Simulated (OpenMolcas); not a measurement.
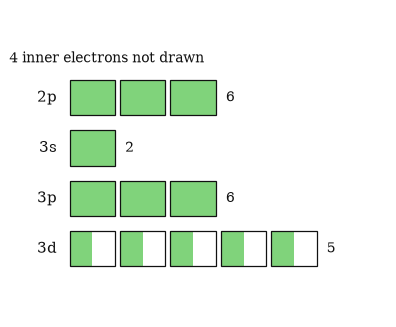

The outer shells of the leading configuration of the lowest level: a box for each of the 2l + 1 orbitals, shaded by the share of the shell that is filled, with the electron count at the right.

Run report: Co⁴⁺, multiconfigurational calculation (part 1 of 2)

System: Co⁴⁺, among 5 point charges of −1.69 e at 2.08 Å, trigonal bipyramid (D3h), axial distortion 1.19, whose field is part of the energies.
Method: state-averaged CASSCF, active space 5 electrons in the shell 3d, basis ANO-RCC-VTZP, DKH2 scalar Hamiltonian, spin-orbit coupling by RASSI with atomic mean-field integrals (OpenMolcas).

## The input
```
&GATEWAY
Coord
1

Co 0.0 0.0 0.0
Basis=ANO-RCC-VTZP
Group=NoSym
NoMove
AngMom=0.0 0.0 0.0
AMFI
XField
5 Angstrom 0
2.080000 0.000000 0.000000 -1.690000
-1.040000 1.801333 0.000000 -1.690000
-1.040000 -1.801333 0.000000 -1.690000
0.000000 0.000000 2.475200 -1.690000
0.000000 0.000000 -2.475200 -1.690000
&SEWARD
&RASSCF
FileOrb=start.orb
Symmetry=1
Spin=6
nActEl=5 0 0
Inactive=9
Ras2=5
CIRoot=1 1 1
SDav=1
CIMx=300
Iter=120 100
PrWF=0.3
OrbListing=Nothing
MaxOrb=0
>>> COPY $Project.JobIph JOB001
&RASSCF
FileOrb=start.orb
Symmetry=1
Spin=4
nActEl=5 0 0
Inactive=9
Ras2=5
CIRoot=24 24 1
SDav=24
CIMx=300
Iter=120 100
PrWF=0.3
OrbListing=Nothing
MaxOrb=0
>>> COPY $Project.JobIph JOB002
&RASSCF
FileOrb=start.orb
Symmetry=1
Spin=2
nActEl=5 0 0
Inactive=9
Ras2=5
CIRoot=75 75 1
SDav=75
CIMx=300
Iter=120 100
PrWF=0.3
OrbListing=Nothing
MaxOrb=0
>>> COPY $Project.JobIph JOB003
&RASSI
NrOfJobIphs=3 1 24 75
1
1 2 3 4 5 6 7 8 9 10 11 12 13 14 15 16 17 18 19 20 21 22 23 24
1 2 3 4 5 6 7 8 9 10 11 12 13 14 15 16 17 18 19 20 21 22 23 24 25 26 27
28 29 30 31 32 33 34 35 36 37 38 39 40 41 42 43 44 45 46 47 48 49 50 51
52 53 54 55 56 57 58 59 60 61 62 63 64 65 66 67 68 69 70 71 72 73 74 75
IphNames
JOB001
JOB002
JOB003
EJob
SpinOrbit
DIPRint=1.0
SOCoupling=1000.0
Subsets=2
Property=9
'ANGMOM' 1 'ANGMOM' 2 'ANGMOM' 3 'MLTPL  1' 1 'MLTPL  1' 2 'MLTPL  1' 3
'AMFI' 1 'AMFI' 2 'AMFI' 3
SOProperty=3
'ANGMOM' 1 'ANGMOM' 2 'ANGMOM' 3
```

The file start.orb holds starting orbitals from an earlier step. A driver script formed the levels outside the program, from RASSI's spin-orbit matrix and the active-space energies, averaged over the components of each term or state.

Hardware: 1 CPU thread, shared host.

Launched with:
```bash
OMP_NUM_THREADS=1 MOLCAS_MEM=1689 MOLCAS_PROJECT=a pymolcas a.inp > a.log  # once for each step of the input, in one work folder
```

## Output (extracts)
```
--- SEWARD ---
Basis set label: CO.ANO-RCC...6S5P3D2F1G.

      Electronic valence basis set:
      ------------------
      Associated Effective Charge  27.000000 au
      Associated Actual Charge     27.000000 au
      Nuclear Model: Point charge

      Shell  nPrim  nBasis  Cartesian Spherical Contaminant
         s      21       6        X
         p      15       5        X
         d      10       3                 X
         f       6       2                 X
         g       4       1                 X
                  Relativistic Douglas-Kroll-Hess integrals:
                    - DKH order of Hamiltonian: 2
                    - DKH order of Properties : 0
                  Atomic mean-field integrals
--- RASSCF ---
Wave function specifications:
      -----------------------------

      Number of closed shell electrons          18
      Number of electrons in active shells       5
      Max number of holes in RAS1 space          0
      Max nr of electrons in RAS3 space          0
      Number of inactive orbitals                9
      Number of active orbitals                  5
      Number of secondary orbitals              45
      Spin quantum number                      2.5
      State symmetry                             1
Orbital specifications:
      -----------------------

      Symmetry species                           1
                                                 a
      Frozen orbitals                            0
      Inactive orbitals                          9
      Active orbitals                            5
      RAS1 orbitals                              0
      RAS2 orbitals                              5
      RAS3 orbitals                              0
      Secondary orbitals                        45
      Deleted orbitals                           0
      Number of basis functions                 59
      Number of CSFs                             1
      Number of root(s) required                 1
      Iter CI   SX   CI       RASSCF       Energy    max ROT     max BLB   max BLB  Level Ln srch  Step   QN
          iter iter root      energy       change     param      element    value   shift minimum  type update
 Nr of preliminary CI iterations:   1
      Total energies have been shifted. Add                -1000.00 au
        1   1   10    1  -395.31466177    0.00E+00  -2.17E-01*   7  21 1 -7.20E-01*  0.00   0.00    SX    NO
        2   1   12    1  -396.05237258   -7.38E-01* -2.57E-02    9  23 1  3.42E-01*  0.00   0.00    SX    NO
        3   1   10    1  -396.08481091   -3.24E-02*  2.58E-02    7  21 1 -7.27E-02*  0.00   0.00    SX    NO
        4   1   11    1  -396.08982355   -5.01E-03* -1.30E-02    9  23 1  5.17E-02*  0.00   0.00    SX    NO
        5   1   10    1  -396.09112511   -1.30E-03* -4.72E-03    8  22 1 -2.63E-02*  0.00   0.65    QN   YES
        6   1    7    1  -396.09168757   -5.62E-04* -1.48E-04    7  21 1 -5.16E-04*  0.00   1.03    QN   YES
        7   1    6    1  -396.09168813   -5.59E-07* -2.82E-05   13  35 1  3.90E-05   0.00   0.97    QN   YES
        8   1    5    1  -396.09168813   -5.29E-09  -6.61E-06    7  21 1  1.04E-05   0.00   0.79    QN   YES
      Convergence after  8 iterations
        9   1    5    1  -396.09168813   -5.63E-10  -6.61E-06    7  14 1  2.53E-06   0.00   0.79    QN   YES
      Natural orbitals and occupation numbers for root  1
      sym 1:   1.000000   1.000000   1.000000   1.000000   1.000000
::    RASSCF root number  1 Total energy:  -1396.09168813
--- RASSCF ---
Wave function specifications:
      -----------------------------

      Number of closed shell electrons          18
      Number of electrons in active shells       5
      Max number of holes in RAS1 space          0
      Max nr of electrons in RAS3 space          0
      Number of inactive orbitals                9
      Number of active orbitals                  5
      Number of secondary orbitals              45
      Spin quantum number                      1.5
      State symmetry                             1
Orbital specifications:
      -----------------------

      Symmetry species                           1
                                                 a
      Frozen orbitals                            0
      Inactive orbitals                          9
      Active orbitals                            5
      RAS1 orbitals                              0
      RAS2 orbitals                              5
      RAS3 orbitals                              0
      Secondary orbitals                        45
      Deleted orbitals                           0
      Number of basis functions                 59
      Number of CSFs                            24
      Number of root(s) required                24
      Iter CI   SX   CI       RASSCF       Energy    max ROT     max BLB   max BLB  Level Ln srch  Step   QN
          iter iter root      energy       change     param      element    value   shift minimum  type update
 Nr of preliminary CI iterations:   1
      Total energies have been shifted. Add                -1000.00 au
        1   1   10    0  -395.84504194    0.00E+00   1.33E-02   10  27 1 -2.59E-02*  0.00   0.00    SX    NO
        2   1   10    0  -395.84627950   -1.24E-03*  4.81E-03    7  23 1 -2.23E-02*  0.00   0.00    SX    NO
        3   1    9    0  -395.84647420   -1.95E-04* -2.91E-03    8  22 1  9.66E-03*  0.00   0.00    SX    NO
        4   1    9    0  -395.84652951   -5.53E-05* -1.56E-03    8  22 1 -5.58E-03*  0.00   0.00    SX    NO
        5   1    9    0  -395.84654614   -1.66E-05* -5.53E-04    8  22 1  3.02E-03*  0.00   0.65    QN   YES
        6   1    4    0  -395.84655323   -7.09E-06* -1.17E-06    9  21 1  4.63E-06   0.00   1.00    QN   YES
        7   1    3    0  -395.84655323   -2.57E-11  -3.80E-07   12  16 1 -3.10E-07   0.00   1.00    QN   YES
      Convergence after  7 iterations
        8   1    3    0  -395.84655323   -3.18E-12  -3.80E-07   12  16 1  1.65E-07   0.00   1.00    QN   YES
      Natural orbitals and occupation numbers for root  1
      sym 1:   1.002495   1.025194   0.823663   1.173842   0.974806
      Natural orbitals and occupation numbers for root  2
      sym 1:   1.025194   1.173842   0.823663   0.974806   1.002495
      Natural orbitals and occupation numbers for root  3
      sym 1:   0.960024   1.039976   1.000000   1.039976   0.960024
::    RASSCF root number  1 Total energy:  -1395.89845522
::    RASSCF root number  2 Total energy:  -1395.89845522
::    RASSCF root number  3 Total energy:  -1395.89836228
::    RASSCF root number  4 Total energy:  -1395.89835603
::    RASSCF root number  5 Total energy:  -1395.89821170
::    RASSCF root number  6 Total energy:  -1395.89821170
::    RASSCF root number  7 Total energy:  -1395.89809400
::    RASSCF root number  8 Total energy:  -1395.89781189
::    RASSCF root number  9 Total energy:  -1395.89781189
::    RASSCF root number 10 Total energy:  -1395.86807585
::    RASSCF root number 11 Total energy:  -1395.86807585
::    RASSCF root number 12 Total energy:  -1395.86789737
::    RASSCF root number 13 Total energy:  -1395.85149753
::    RASSCF root number 14 Total energy:  -1395.85149753
::    RASSCF root number 15 Total energy:  -1395.85120811
::    RASSCF root number 16 Total energy:  -1395.85120811
::    RASSCF root number 17 Total energy:  -1395.85086315
::    RASSCF root number 18 Total energy:  -1395.76818923
::    RASSCF root number 19 Total energy:  -1395.76763190
::    RASSCF root number 20 Total energy:  -1395.76763190
::    RASSCF root number 21 Total energy:  -1395.76761835
::    RASSCF root number 22 Total energy:  -1395.76760894
::    RASSCF root number 23 Total energy:  -1395.76725191
::    RASSCF root number 24 Total energy:  -1395.76725191
--- RASSCF ---
Wave function specifications:
      -----------------------------

      Number of closed shell electrons          18
      Number of electrons in active shells       5
      Max number of holes in RAS1 space          0
      Max nr of electrons in RAS3 space          0
      Number of inactive orbitals                9
      Number of active orbitals                  5
      Number of secondary orbitals              45
      Spin quantum number                      0.5
      State symmetry                             1
Orbital specifications:
      -----------------------

      Symmetry species                           1
                                                 a
      Frozen orbitals                            0
      Inactive orbitals                          9
      Active orbitals                            5
      RAS1 orbitals                              0
      RAS2 orbitals                              5
      RAS3 orbitals                              0
      Secondary orbitals                        45
      Deleted orbitals                           0
      Number of basis functions                 59
      Number of CSFs                            75
      Number of root(s) required                75
      Iter CI   SX   CI       RASSCF       Energy    max ROT     max BLB   max BLB  Level Ln srch  Step   QN
          iter iter root      energy       change     param      element    value   shift minimum  type update
 Nr of preliminary CI iterations:   1
      Total energies have been shifted. Add                -1000.00 au
        1   1   10    0  -395.70038156    0.00E+00   7.64E-03   12  29 1 -1.50E-02*  0.00   0.00    SX    NO
        2   1    9    0  -395.70083006   -4.49E-04* -2.74E-03    7  23 1 -1.35E-02*  0.00   0.00    SX    NO
        3   1    9    0  -395.70090029   -7.02E-05* -1.67E-03    9  21 1  5.82E-03*  0.00   0.00    SX    NO
        4   1    9    0  -395.70092038   -2.01E-05*  8.93E-04    7  23 1 -3.38E-03*  0.00   0.00    SX    NO
        5   1    8    0  -395.70092643   -6.05E-06* -3.17E-04    9  21 1  1.83E-03*  0.00   0.65    QN   YES
        6   1    3    0  -395.70092902   -2.59E-06* -5.27E-07   12  29 1 -1.45E-06   0.00   1.00    QN   YES
        7   1    2    0  -395.70092902   -7.05E-12  -7.20E-08    7  23 1 -1.50E-07   0.00   1.02    QN   YES
      Convergence after  7 iterations
        8   1    2    0  -395.70092902    4.32E-12  -7.20E-08    7  26 1 -3.72E-08   0.00   1.02    QN   YES
      Natural orbitals and occupation numbers for root  1
      sym 1:   1.002220   1.095364   0.891613   1.095368   0.915434
      Natural orbitals and occupation numbers for root  2
      sym 1:   0.915434   1.095364   0.891613   1.095368   1.002220
      Natural orbitals and occupation numbers for root  3
      sym 1:   0.974391   1.026210   0.930435   1.067258   1.001706
::    RASSCF root number  1 Total energy:  -1395.81631546
::    RASSCF root number  2 Total energy:  -1395.81631546
::    RASSCF root number  3 Total energy:  -1395.81621259
::    RASSCF root number  4 Total energy:  -1395.81621259
::    RASSCF root number  5 Total energy:  -1395.81615525
::    RASSCF root number  6 Total energy:  -1395.81615451
::    RASSCF root number  7 Total energy:  -1395.81612371
::    RASSCF root number  8 Total energy:  -1395.81605071
::    RASSCF root number  9 Total energy:  -1395.81605071
::    RASSCF root number 10 Total energy:  -1395.81598047
::    RASSCF root number 11 Total energy:  -1395.81598047
::    RASSCF root number 12 Total energy:  -1395.81585789
::    RASSCF root number 13 Total energy:  -1395.81585789
::    RASSCF root number 14 Total energy:  -1395.77971658
::    RASSCF root number 15 Total energy:  -1395.77971658
::    RASSCF root number 16 Total energy:  -1395.77917858
::    RASSCF root number 17 Total energy:  -1395.77917858
::    RASSCF root number 18 Total energy:  -1395.77860984
::    RASSCF root number 19 Total energy:  -1395.77295950
::    RASSCF root number 20 Total energy:  -1395.77295630
::    RASSCF root number 21 Total energy:  -1395.77288082
::    RASSCF root number 22 Total energy:  -1395.77241939
::    RASSCF root number 23 Total energy:  -1395.77241939
::    RASSCF root number 24 Total energy:  -1395.77189954
::    RASSCF root number 25 Total energy:  -1395.77189954
::    RASSCF root number 26 Total energy:  -1395.75375658
::    RASSCF root number 27 Total energy:  -1395.75374846
::    RASSCF root number 28 Total energy:  -1395.75334435
::    RASSCF root number 29 Total energy:  -1395.75334435
::    RASSCF root number 30 Total energy:  -1395.75333639
```

(Continued in part 2.) Outcome of the run: converged.

Run time: the OpenMolcas run behind this needed 24 s of wall time on one thread (processor not recorded).
